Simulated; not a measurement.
# Infrared spectrum of KMgH₃ from first principles

KMgH₃ in the cubic space group Pm3̄m; a = 3.906 Å. The modes were computed with LDA by linear response on a 2 × 2 × 2 mesh of wavevectors (a plane-wave cutoff of 420 eV and 6 × 6 × 6 k-points). Each line is drawn with a width of 10 cm⁻¹, chosen for the plot; the lines are those of transverse modes, and the longitudinal ones of polar modes lie higher.

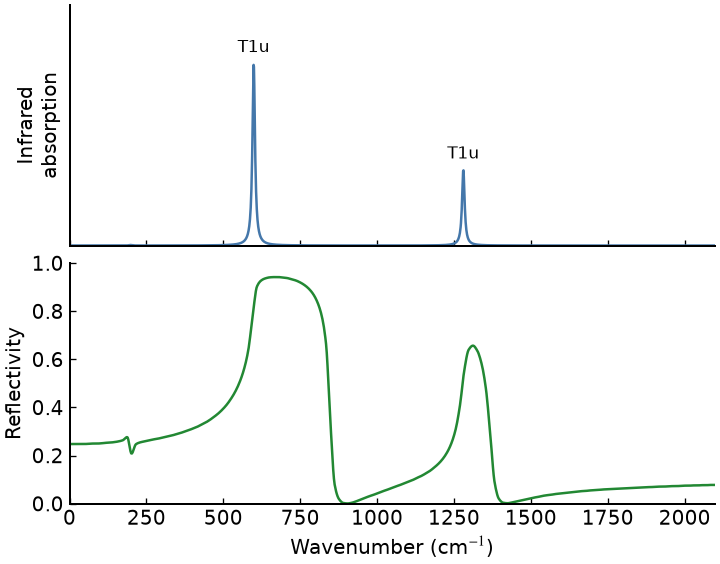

Of the 15 modes at the zone centre three are acoustic. The other 12 lie at four frequencies. The strongest infrared line is the T1u one at 598.9 cm⁻¹. The vibrations raise the dielectric constant from 3.80 (electrons alone) to 8.88. More than 80 % of the light is reflected from about 600 to 815 cm⁻¹: the reststrahlen band. The reflectivity treats each mode as an oscillator whose damping is assumed to be 2 % of its frequency.

| frequency (cm⁻¹) | modes | symmetry | infrared (strongest = 100) |
| --- | --- | --- | --- |
| 197.9 | 3 | T1u | 0.3 |
| 598.9 | 3 | T1u | 100 |
| 640.3 | 3 | T2u | 0 |
| 1280.4 | 3 | T1u | 42 |

Cost of the run (DFPT phonons, LDA, KMgH3, 5 atoms, k-mesh 6×6×6, cutoff 420 eV, q-mesh 2×2×2): 43 s of wall time on 4 threads of Arm Neoverse V2, shared host.
